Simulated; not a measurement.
# VO2: which magnetic order is lowest

Aim: find out whether VO2 carries moments, and which collinear order costs least.

Method: LDA with U = 4.16 eV on V d; plane-wave spin-polarised DFT, collinear, default PAW files, self-consistent single point.

The database entry behind the starting cell differs from later determinations by our own check (a about 0.6 % short), so it need not match the best structure at ambient conditions.

## (1) Starting point

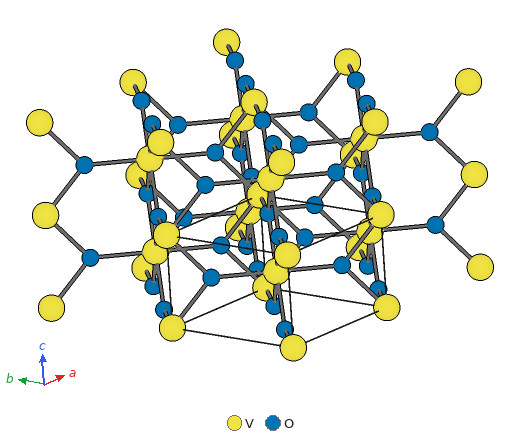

The starting structure, seen from a free direction (vanadium yellow, oxygen blue). 2×2×2 cells are drawn. Some periodic images of atoms are drawn too.

## (2) Run 1 (ferro ++)

The first start has every moment pointing the same way.

input.yaml

```yaml
crystal:
  lattice:
    - [4.53, 0.0, 0.0]
    - [0.0, 4.53, 0.0]
    - [0.0, 0.0, 2.869]
  atoms:
    - { symbol: V, position: [0.0, 0.0, 0.0], spin: 2.0 }
    - { symbol: V, position: [0.5, 0.5, 0.5], spin: 2.0 }
    - { symbol: O, position: [0.305, 0.305, 0.0] }
    - { symbol: O, position: [0.195, 0.805, 0.5] }
    - { symbol: O, position: [0.695, 0.695, 0.0] }
    - { symbol: O, position: [0.805, 0.195, 0.5] }
magnetization:
  spin_polarized: true
kpoints:
  mp_grid: { grid: [6, 6, 10] }
hamiltonian:
  xc: lda
  hubbard:
    sites: [{ species: V, l: d, u_eff: 4.16 }]
    projectors: ortho-atomic
scf:
  occupations: { method: fermi_dirac, width: 0.1 }
checkpoint:
  write: ground.run
  compress: false
  write_wavefunctions: false
  write_every: 100000
```

On the command line:

```sh
$ dft run input.yaml --threads 4 --pin off --max-ram 8192MiB --backend cpu --events-out ev --progress --plain --runs-dir out
```

Numbers of over 12 decimals in the logs are rounded to 6 here.

Log:

```text
Engine: dft, aarch64-unknown-linux-gnu
Pseudopotentials: kind: paw
Pseudopotential: V, paw, valence charge 13, recommended cutoff 420 eV (normal), V.paw
Pseudopotential: O, paw, valence charge 6, recommended cutoff 420 eV (normal), O.paw
Functional definition: SPW92
  exchange = slater_x
  correlation = pw_c
Crystal: 6 atoms, lattice volume = 58.874 Å³
Basis set: ecut = 420 eV, 1153 PW (Γ)
Bands: 33, of which v1, the nominal top of the filled ones, is band 25 counted from 1 (24 counted from 0)
Symmetry: 16 space group operations
Space group: P42/mnm (ITA 136), of the structure as read, at distance tolerance 3.9e-5 Å
Magnetic group: BNS 136.495 (UNI 1155), of the structure as read, at distance tolerance 3.9e-5 Å
k-points: 60 of 360
Non-local potential: V, projectors of the file, l = 0: 3, l = 1: 2, l = 2: 3, l = 3: 1
Non-local potential: O, projectors of the file, l = 0: 2, l = 1: 2, l = 2: 1
PAW form: soft (Blöchl's): semilocal exchange-correlation on the pseudo side does not see the compensation charge
PAW frozen core: V, regenerated for the run's functional, and the local potential with it (the file was generated under x = pbe(κ = 0.804, μ = 0.219515), c = pbe(β = 0.066725))
PAW frozen core: O, regenerated for the run's functional, and the local potential with it (the file was generated under x = pbe(κ = 0.804, μ = 0.219515), c = pbe(β = 0.066725))
PAW one-centre angular grid: V, 590 points (default); XC on 64 Gauss nodes
PAW one-centre angular grid: O, 110 points (default); XC on 64 Gauss nodes
Initial density: superposition of atomic densities (chi_scale 0.1, normalization cell, long waves kept (reshape's long-wave potential 0.00 eV rms))
Starting moments: Σ|m| = 4 μB on 2 of 6 sites
Initial wavefunctions: pseudopotential atomic-orbital guess
Functional: x = slater, c = lda
iter 1 solved again at ethr=2.67e-3 eV; its pass at ethr=3.10e-3 eV (dr2=1.33e0 eV) is discarded
SCF iter   1: F=—  HF=-7937.638037 eV  |F-HF|=—  |Δ(HF+E_count)|=         —  Δρ=5.77e-2 (↑3.97e-2 ↓5.77e-2)  dr2=1.34e0  dr2_m=1.00e0  M=2.000 μB ∫|m|=3.805 μB  β_m=0.30  ethr=2.67e-3  ⟨swp⟩=1.0  Hψ=18956  notcnv=0
preconditioner: auto → Kerker (q_TF=auto, 2.655 Å⁻¹)  [metal: Δε(μ)=0.014 eV  Ē_g=9.991 eV  σ=0.100 eV  W_gap=0.04  n_scr=18 (ndim 8)  ℏωp=28.2 eV  f_vac=0.000  D(μ)=4.12/eV (n_scr^D=46)]
spin=Collinear: Kerker preconditioning applied to the charge; magnetization (m = ρ↑ − ρ↓) channel mixes plain (no charge-response kernel on spin).
SCF iter   2: F=—  HF=-7937.904413 eV  |F-HF|=—  |Δ(HF+E_count)|=   2.66e-1  Δρ=4.15e-2 (↑3.13e-2 ↓4.15e-2)  dr2=7.97e-1  dr2_m=5.42e-1  M=2.000 μB ∫|m|=3.726 μB  β_m=0.30  ethr=2.67e-3  ⟨swp⟩=1.4  Hψ=4051  notcnv=0
SCF iter   3: F=—  HF=-7937.939084 eV  |F-HF|=—  |Δ(HF+E_count)|=   3.47e-2  Δρ=2.90e-2 (↑2.90e-2 ↓2.15e-2)  dr2=7.31e-2  dr2_m=3.25e-1  M=2.000 μB ∫|m|=3.579 μB  β_m=0.30  ethr=1.59e-3  ⟨swp⟩=2.0  Hψ=6960  notcnv=0
SCF iter   4: F=—  HF=-7938.048480 eV  |F-HF|=—  |Δ(HF+E_count)|=   1.09e-1  Δρ=1.90e-2 (↑1.90e-2 ↓1.69e-2)  dr2=2.03e-2  dr2_m=1.68e-1  M=2.000 μB ∫|m|=3.576 μB  β_m=0.30  ethr=1.46e-4  ⟨swp⟩=2.5  Hψ=8286  notcnv=0  defer=65
SCF iter   5: F=—  HF=-7938.129770 eV  |F-HF|=—  |Δ(HF+E_count)|=   8.13e-2  Δρ=1.47e-2 (↑1.47e-2 ↓1.28e-2)  dr2=1.12e-2  dr2_m=9.72e-2  M=2.000 μB ∫|m|=3.541 μB  β_m=0.30  ethr=4.07e-5  ⟨swp⟩=2.4  Hψ=5676  notcnv=0  defer=65
SCF iter   6: F=—  HF=-7938.192128 eV  |F-HF|=—  |Δ(HF+E_count)|=   6.24e-2  Δρ=1.16e-2 (↑1.16e-2 ↓9.97e-3)  dr2=7.92e-3  dr2_m=5.84e-2  M=2.000 μB ∫|m|=3.514 μB  β_m=0.30  ethr=2.23e-5  ⟨swp⟩=2.2  Hψ=5539  notcnv=0  defer=65
SCF iter   7: F=—  HF=-7938.241956 eV  |F-HF|=—  |Δ(HF+E_count)|=   4.98e-2  Δρ=8.21e-3 (↑8.21e-3 ↓8.04e-3)  dr2=4.92e-4  dr2_m=3.54e-2  M=2.000 μB ∫|m|=3.491 μB  β_m=0.30  ethr=1.58e-5  ⟨swp⟩=2.0  Hψ=7758  notcnv=0  defer=69
Mixer restart at iter 7: flushing history
spin-set hold released at iteration 7 (site moments contracting): the magnetisation degrees of freedom join the quasi-Newton model from the next iteration; the mixer history was flushed
SCF iter   8: F=—  HF=-7938.287757 eV  |F-HF|=—  |Δ(HF+E_count)|=   4.58e-2  Δρ=8.33e-3 (↑8.33e-3 ↓5.98e-3)  dr2=3.06e-3  dr2_m=2.64e-2  M=2.000 μB ∫|m|=3.464 μB  β_m=0.65  ethr=9.83e-7  ⟨swp⟩=2.0  Hψ=7025  notcnv=0  defer=69
[...]
SCF 1 converged in 20 iterations: F = -7938.577013 eV  dr2 = 1.44e-8
  greatest PAW one-centre occupation: 1.000 electrons in one spin orbital (limit 2), on the V atom at site 1 (counted from 0), in its partial waves of l = 0
Symmetry: 4 space group operations
k-points: 128 of 360
Initial density: read from a saved state, or passed on in memory by an earlier SCF of this step, an earlier step, the calling program or the single point that the run made first
Starting moments: Σ|m| = 4 μB on 2 of 6 sites; this step starts from the density that it was given
[...]
preconditioner: auto → Resta (q_TF=auto, 2.655 Å⁻¹)  ε∞=8.6  [insulator: Δε(μ)=0.961 eV  Ē_g=10.266 eV  σ=0.100 eV  W_gap=0.98  n_scr=18 (ndim 8)  ℏωp=28.2 eV  f_vac=0.015  D(μ)=0.01/eV (n_scr^D=0)  ε∞_Penn≈8.6]
spin=Collinear: Resta preconditioning applied to the charge; magnetization (m = ρ↑ − ρ↓) channel mixes plain (no charge-response kernel on spin).
[...]
SCF 2 converged in 10 iterations: F = -7938.678365 eV  dr2 = 5.72e-9
[...]
preconditioner: auto → Kerker (q_TF=auto, 2.655 Å⁻¹)  [metal: Δε(μ)=0.144 eV  Ē_g=10.256 eV  σ=0.100 eV  W_gap=0.34  n_scr=18 (ndim 8)  ℏωp=28.2 eV  f_vac=0.015  D(μ)=0.17/eV (n_scr^D=0)]
spin=Collinear: Kerker preconditioning applied to the charge; magnetization (m = ρ↑ − ρ↓) channel mixes plain (no charge-response kernel on spin).
[...]
SCF 3 converged in 7 iterations: F = -7938.577013 eV  dr2 = 1.67e-10
[...]
preconditioner: auto → Resta (q_TF=auto, 2.655 Å⁻¹)  ε∞=8.9  [insulator: Δε(μ)=0.822 eV  Ē_g=10.010 eV  σ=0.100 eV  W_gap=0.96  n_scr=18 (ndim 8)  ℏωp=28.2 eV  f_vac=0.017  D(μ)=0.04/eV (n_scr^D=0)  ε∞_Penn≈8.9]
spin=Collinear: Resta preconditioning applied to the charge; magnetization (m = ρ↑ − ρ↓) channel mixes plain (no charge-response kernel on spin).
[...]
SCF 4 converged in 2 iterations: F = -7938.678365 eV  dr2 = 1.42e-9
Initial wavefunctions: those read from a saved state, or passed on in memory by an earlier step or the calling program
iter 1 solved again at ethr=2.88e-12 eV; its pass at ethr=2.00e-6 eV (dr2=1.44e-9 eV) is discarded
SCF iter   1: F=—  HF=-7938.678365 eV  |F-HF|=—  |Δ(HF+E_count)|=         —  Δρ=1.45e-6 (↑1.10e-6 ↓1.45e-6)  dr2=1.45e-9  dr2_m=1.47e-10  M=2.000 μB ∫|m|=2.452 μB  ethr=2.88e-12  ⟨swp⟩=1.0  Hψ=42644  notcnv=0
spin=Collinear: Resta preconditioning applied to the charge; magnetization (m = ρ↑ − ρ↓) channel mixes plain (no charge-response kernel on spin).
SCF iter   2: F=—  HF=-7938.678344 eV  |F-HF|=—  |Δ(HF+E_count)|=   2.13e-5  Δρ=1.49e-4 (↑1.46e-4 ↓1.49e-4)  dr2=2.15e-5  dr2_m=1.08e-7  M=2.000 μB ∫|m|=2.452 μB  ethr=2.00e-6  ⟨swp⟩=1.0  Hψ=36352  notcnv=0
SCF iter   3: F=—  HF=-7938.678337 eV  |F-HF|=—  |Δ(HF+E_count)|=   6.53e-6  Δρ=1.53e-5 (↑1.53e-5 ↓5.05e-6)  dr2=4.85e-8  dr2_m=3.14e-8  M=2.000 μB ∫|m|=2.452 μB  ethr=2.00e-10  ⟨swp⟩=2.1  Hψ=24181  notcnv=0
SCF iter   4: F=-7938.678365 eV  HF=-7938.678365 eV  |F-HF|=3.27e-9  |Δ(HF+E_count)|=   2.78e-5  Δρ=2.08e-6 (↑2.08e-6 ↓1.13e-6)  dr2=4.41e-9  dr2_m=2.48e-10  M=2.000 μB ∫|m|=2.452 μB  ethr=2.00e-10  ⟨swp⟩=1.0  Hψ=17920  notcnv=0
an SCF along what the orbitals of the run's state read of its open shells (or to have them read: on a GPU, or by another smearing), with 12 of the crystal's symmetry operations given up (128 k-points in place of 60), reached no lower state that the run goes on to. This is no proof of a minimum
Symmetry: 2 space group operations
k-points: 184 of 360
iter 1 solved again at ethr=2.88e-12 eV; its pass at ethr=2.00e-6 eV (dr2=1.44e-9 eV) is discarded
SCF iter   1: F=—  HF=-7938.678365 eV  |F-HF|=—  |Δ(HF+E_count)|=         —  Δρ=1.45e-6 (↑1.10e-6 ↓1.45e-6)  dr2=1.45e-9  dr2_m=1.47e-10  M=2.000 μB ∫|m|=2.452 μB  ethr=2.88e-12  ⟨swp⟩=1.0  Hψ=61540  notcnv=0
spin=Collinear: Resta preconditioning applied to the charge; magnetization (m = ρ↑ − ρ↓) channel mixes plain (no charge-response kernel on spin).
SCF iter   2: F=—  HF=-7938.678367 eV  |F-HF|=—  |Δ(HF+E_count)|=   2.31e-6  Δρ=8.61e-5 (↑8.61e-5 ↓7.90e-5)  dr2=1.69e-5  dr2_m=1.02e-7  M=2.000 μB ∫|m|=2.453 μB  ethr=2.00e-6  ⟨swp⟩=1.0  Hψ=44632  notcnv=0
SCF iter   3: F=—  HF=-7938.678365 eV  |F-HF|=—  |Δ(HF+E_count)|=   2.67e-6  Δρ=1.89e-5 (↑1.89e-5 ↓1.23e-5)  dr2=4.23e-7  dr2_m=2.58e-8  M=2.000 μB ∫|m|=2.452 μB  ethr=3.81e-8  ⟨swp⟩=1.0  Hψ=25760  notcnv=0
SCF iter   4: F=-7938.678365 eV  HF=-7938.678365 eV  |F-HF|=2.39e-9  |Δ(HF+E_count)|=   3.81e-7  Δρ=1.21e-6 (↑1.21e-6 ↓1.04e-6)  dr2=2.72e-9  dr2_m=5.16e-11  M=2.000 μB ∫|m|=2.452 μB  ethr=2.00e-10  ⟨swp⟩=1.0  Hψ=25760  notcnv=0
an SCF along what the orbitals of the run's state read of its open shells (or to have them read: on a GPU, or by another smearing), with 14 of the crystal's symmetry operations given up (184 k-points in place of 60), reached no lower state that the run goes on to. This is no proof of a minimum
SCF converged after 2 iterations
Stability not told: the SCF's own minimisation came to no verdict on its close; the lowest value that the minimisation read is 1.2e-2 (residual 3.5e-4): no lower mode is shown, and none is ruled out
Magnetization: 2.0000 μB (26.0000 up, 24.0000 down)
Absolute magnetization: 2.4523 μB (∫|ρ↑−ρ↓|, with the PAW one-centre terms)
Spin contamination: 0.0326 ħ² per cell (⟨S²⟩ above its minimum at these occupations)
Per-site moments (μB) at R_I (Å): [(0.857881, 0.784662), (0.857881, 0.784662), (-0.048060, 0.784662), (-0.048060, 0.784662), (-0.048060, 0.784662), (-0.048060, 0.784662)]
Free energy (F): -7938.678365 eV
Harris-Foulkes:  -7938.678365 eV  (|F-HF|=8.75e-10)
Internal energy: -7938.676065 eV  (E = F + TS)
E sigma→0 (E₀):  -7938.677215 eV
Entropy (-TS):   -0.002301 eV (-0.383 meV/atom)
Fermi energy:    10.305987 eV
--- Per-component energies (eV) ---
  E_band       = -454.326328
  E_kinetic    = 1366.072329
  E_local      = -3568.581754  (includes V_loc(G=0)·N_el)
  E_nonlocal   = 107.259820
  E_hartree    = 1436.627261
  E_xc         = -548.057898
  E_vxc        = -701.913524  (∫ρ·V_xc dr)
  E_hubbard    = 6.599021  (on-site DFT+U / exact-exchange correction)
  E_vhub       = 0.160019  (the Hubbard potential's part of the band-sum identity)
  E_paw        = -2703.926537  (= ΣΔE_a)
  E_vpaw       = -530.587381  (= ΣTr[D̂ρ^β])
  E_aug_tail   = 0.010581  (compensation charges beyond the density's cutoff)
  E_ewald      = -4035.758874
  E_core_change = 1.079986  (= ΣΔE_core)
  E_smearing   = -0.002301  (= −TS)
  E_closure    = 0.000000  (closes the sum)
  Σ components = -7938.678365   (vs F -7938.678365, Δ=0.00e0)
--- Band table (eV; the first three rows and the last of 256) ---
  k-point 0 ↑: bands = [... 21 lower, 8.5603, 8.8357, 9.0818, 9.0819, 9.5033, 11.1615, 11.1621, 11.2180, ... 4 higher]
  k-point 1 ↑: bands = [... 21 lower, 8.7683, 8.8152, 8.8153, 9.0601, 9.4852, 11.1175, 11.3523, 11.3529, ... 4 higher]
  k-point 2 ↑: bands = [... 21 lower, 8.1931, 8.1933, 8.9544, 9.3140, 9.3194, 10.9514, 11.7488, 11.7493, ... 4 higher]
  k-point 127 ↓: bands = [... 21 lower, 8.1640, 8.7155, 8.7155, 12.2134, 12.2134, 12.6250, 12.6250, 13.9386, ... 4 higher]
Occupation matrices written to <dir>
```

Run time: 3 min. Hardware: 4 threads of Arm Neoverse V2, shared host; peak memory 2.1 GiB; 12 min of CPU time.

Site moment by atom:

```csv
atom,site moment (μB)
V1,0.858
V2,0.858
O3,-0.048
O4,-0.048
O5,-0.048
O6,-0.048
```

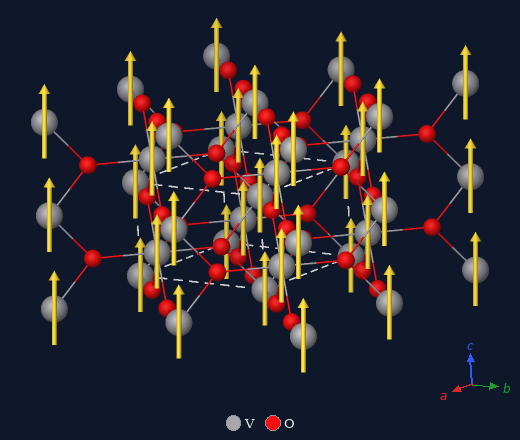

Site moment as arrows, the longest 0.858 μB. Up and down stand for the sign. Arrows give size and sign along the axis of quantisation, drawn up and down the page. 2×2×2 cells are drawn. Some periodic images of atoms are drawn too.

The run ends ferromagnetic, with moments up to 0.858 μB.

## (3) Run 2 (antiferro q=(1/2,1/2,1/2) +−+−)

Wavevectors q are in fractions of the reciprocal vectors of the first cell as typed.

Now an order with opposed moments, at the same cutoff and smearing.

The shells start from the occupation matrices of the lowest run so far, in the hope that the orders share one orbital state.

This order needs a doubled cell of 12 atoms.

input.yaml

```yaml
crystal:
  lattice:
    - [9.06, 0.0, 0.0]
    - [4.53, 4.53, 0.0]
    - [4.53, 0.0, 2.869]
  atoms:
    - { symbol: V, position: [0.0, 0.0, 0.0], spin: 2.0 }
    - { symbol: V, position: [0.5, 0.0, 0.0], spin: -2.0 }
    - { symbol: V, position: [0.75, 0.5, 0.5], spin: 2.0 }
    - { symbol: V, position: [0.25, 0.5, 0.5], spin: -2.0 }
    - { symbol: O, position: [0.0, 0.305, 0.0] }
    - { symbol: O, position: [0.5, 0.305, 0.0] }
    - { symbol: O, position: [0.445, 0.805, 0.5] }
    - { symbol: O, position: [0.945, 0.805, 0.5] }
    - { symbol: O, position: [0.0, 0.695, 0.0] }
    - { symbol: O, position: [0.5, 0.695, 0.0] }
    - { symbol: O, position: [0.055, 0.195, 0.5] }
    - { symbol: O, position: [0.555, 0.195, 0.5] }
magnetization:
  spin_polarized: true
kpoints:
  mp_grid: { grid: [6, 6, 12] }
hamiltonian:
  xc: lda
  hubbard:
    occupation_matrices:
      a0_more:
        matrix:
          - [0.815, 0.0, 0.0, 0.0008, 0.2665]
          - [0.0, 0.2728, -0.0652, 0.0, 0.0]
          - [0.0, -0.0652, 0.2728, 0.0, 0.0]
          - [0.0008, 0.0, 0.0, 0.2089, 0.0005]
          - [0.2665, 0.0, 0.0, 0.0005, 0.5482]
      a0_less:
        matrix:
          - [0.1576, 0.0, 0.0, 0.0, -0.089]
          - [0.0, 0.2307, -0.0718, 0.0, 0.0]
          - [0.0, -0.0718, 0.2307, 0.0, 0.0]
          - [0.0, 0.0, 0.0, 0.1559, 0.0]
          - [-0.089, 0.0, 0.0, 0.0, 0.2415]
      a1_more:
        matrix:
          - [0.815, 0.0, 0.0, 0.0008, -0.2665]
          - [0.0, 0.2728, 0.0652, 0.0, 0.0]
          - [0.0, 0.0652, 0.2728, 0.0, 0.0]
          - [0.0008, 0.0, 0.0, 0.2089, -0.0005]
          - [-0.2665, 0.0, 0.0, -0.0005, 0.5482]
      a1_less:
        matrix:
          - [0.1576, 0.0, 0.0, 0.0, 0.089]
          - [0.0, 0.2307, 0.0718, 0.0, 0.0]
          - [0.0, 0.0718, 0.2307, 0.0, 0.0]
          - [0.0, 0.0, 0.0, 0.1559, 0.0]
          - [0.089, 0.0, 0.0, 0.0, 0.2415]
    sites:
      - { site: 0, l: d, u_eff: 4.16, starting_ns: [{ spin: up, occupation_matrix: a0_more }, { spin: down, occupation_matrix: a0_less }] }
      - { site: 1, l: d, u_eff: 4.16, starting_ns: [{ spin: up, occupation_matrix: a0_less }, { spin: down, occupation_matrix: a0_more }] }
      - { site: 2, l: d, u_eff: 4.16, starting_ns: [{ spin: up, occupation_matrix: a1_more }, { spin: down, occupation_matrix: a1_less }] }
      - { site: 3, l: d, u_eff: 4.16, starting_ns: [{ spin: up, occupation_matrix: a1_less }, { spin: down, occupation_matrix: a1_more }] }
    projectors: ortho-atomic
scf:
  occupations: { method: fermi_dirac, width: 0.1 }
  lower_state_search: "off"
checkpoint:
  write: ground.run
  compress: false
  write_wavefunctions: false
  write_every: 100000
```

Log:

```text
Warning: crystal.symmetry: narrowed to the stabiliser of the occupation matrices — unitary ops 8 → 4, anti-unitary 8 → 4; lowered by the specified shells (site 0, l: d), (site 1, l: d), (site 2, l: d), (site 3, l: d); largest admitted image defect 2.2e-16, smallest excluded 1.6e-3 — at a rounding scale rather than a splitting's, so precision (not physics) most likely lowered the group: (i) a fixed point transcribed at too few decimals — re-emit the block at full precision (to 7 decimals or more, rounded to nearest) from a symmetrised source (a converged report's `n_mat` / `n_mat_spinor`) (of a frozen-density pass: [rest of the remark cut]
basis.fft_grid_basis auto: the FFT boxes are laid along the combinations [[1, 0, -1], [0, 1, -1], [0, 0, 1]] of the cell's own vectors, 5.362, 5.362 and 5.362 Å long. The dense box has 36×36×36 points. Along the cell's own vectors, as sized, it would have 64×45×36, 2.22 times as many. basis.fft_grid_basis: typed keeps the cell's own vectors: state it where this run's energies or levels are differenced outside the engine with another run's, or held beside a run that keeps those vectors.
[...]
Crystal: 12 atoms, lattice volume = 117.749 Å³
Basis set: ecut = 420 eV, 2313 PW (Γ), FFT grids on a1−a3, a2−a3, a3
Bands: 66, of which v1, the nominal top of the filled ones, is band 50 counted from 1 (49 counted from 0)
Symmetry: 4 space group operations
k-points: 88 of 432 (time reversal used)
[...]
Starting moments: Σ|m| = 8 μB on 4 of 12 sites
[...]
SCF iter   1: F=—  HF=-15877.253306 eV  |F-HF|=—  |Δ(HF+E_count)|=         —  Δρ=6.61e-2 (↑6.61e-2 ↓6.61e-2)  dr2=4.11e0  dr2_m=3.30e0  M=0.000 μB ∫|m|=5.095 μB  β_m=0.30  ethr=3.10e-3  ⟨swp⟩=5.9  Hψ=20239  notcnv=0  defer=1
[...]
SCF iter  13: F=-15877.335233 eV  HF=-15877.335233 eV  |F-HF|=2.05e-8  |Δ(HF+E_count)|=   3.89e-7  Δρ=4.04e-6 (↑4.04e-6 ↓4.04e-6)  dr2=4.33e-8  dr2_m=5.44e-9  M=0.000 μB ∫|m|=4.352 μB  ethr=1.00e-10  ⟨swp⟩=3.0  Hψ=12701  notcnv=0
SCF 1 converged in 13 iterations: F = -15877.335233 eV  dr2 = 4.33e-8
[...]
SCF converged after 13 iterations
Magnetization: 0.0000 μB (50.0000 up, 50.0000 down)
Absolute magnetization: 4.3523 μB (∫|ρ↑−ρ↓|, with the PAW one-centre terms)
[...]
Per-site moments (μB) at R_I (Å): [(0.790768, 0.784662), (-0.790768, 0.784662), (0.790768, 0.784662), (-0.790768, 0.784662), (-0.018586, 0.784662), (0.018586, 0.784662), (-0.018586, 0.784662), (0.018586, 0.784662), (-0.018586, 0.784662), (0.018586, 0.784662), (-0.018586, 0.784662), (0.018586, 0.784662)]
Free energy (F): -15877.335233 eV
[...]
Internal energy: -15877.333241 eV  (E = F + TS)
E sigma→0 (E₀):  -15877.334237 eV
Entropy (-TS):   -0.001992 eV (-0.166 meV/atom)
Fermi energy:    10.410483 eV
[...]
--- Specified on-site occupations, and those of the state reported ---
  electrons in the specified blocks: 12.5364 specified, 12.5307 found
  site 0 (l=d) ↑: largest change of an orbital's occupation 0.0382; electrons 2.1177 specified, 2.0770 found; spectral distance 0.0312
[...]
site 1 (l=d) ↓: largest change of an orbital's occupation 0.0382; electrons 2.1177 specified, 2.0770 found; spectral distance 0.0312
[...]
Occupation matrices written to <dir>
```

It took 24 s on 4 threads; peak memory 1.2 GiB; 96 s of CPU time.

Site moment by atom:

```csv
atom,site moment (μB)
V1,0.791
V2,-0.791
V3,0.791
V4,-0.791
O5,-0.019
O6,0.019
O7,-0.019
O8,0.019
O9,-0.019
O10,0.019
O11,-0.019
O12,0.019
```

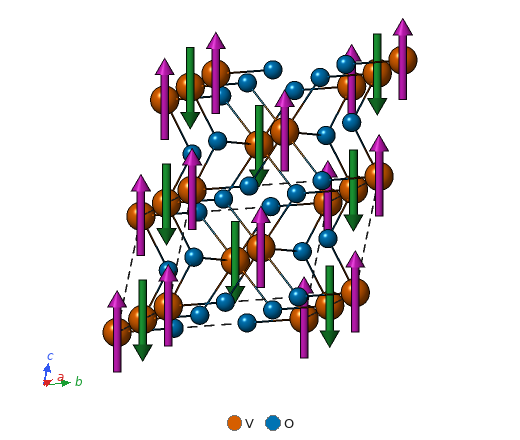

Site moment as arrows, the longest 0.791 μB. Up and down stand for the sign. Arrows give size and sign along the axis of quantisation, drawn up and down the page. The two directions have two colours. 1×1×2 cells are drawn. Some periodic images of atoms are drawn too.

The run ends antiferromagnetic, with moments up to 0.791 μB, 1.79 meV an atom above the first run in free energy.

[end of part 1 of 2]

[Logs and program files are shortened in this print: banners, set-up blocks, solver, clock and traceback lines can be left out without a mark of their own.]

[Logs are printed without paths, hosts, clocks, repeated set-up lines and the standing remarks that a program may print on its own settings, such as how far it seeks lower states.]

[Hosts, paths, dates, database ids (printed as entryN), source tags and the programs' standing remarks are cut or masked in the printed files.]

[Where a cell is said to come from a database of computed structures, the database is the Materials Project.]
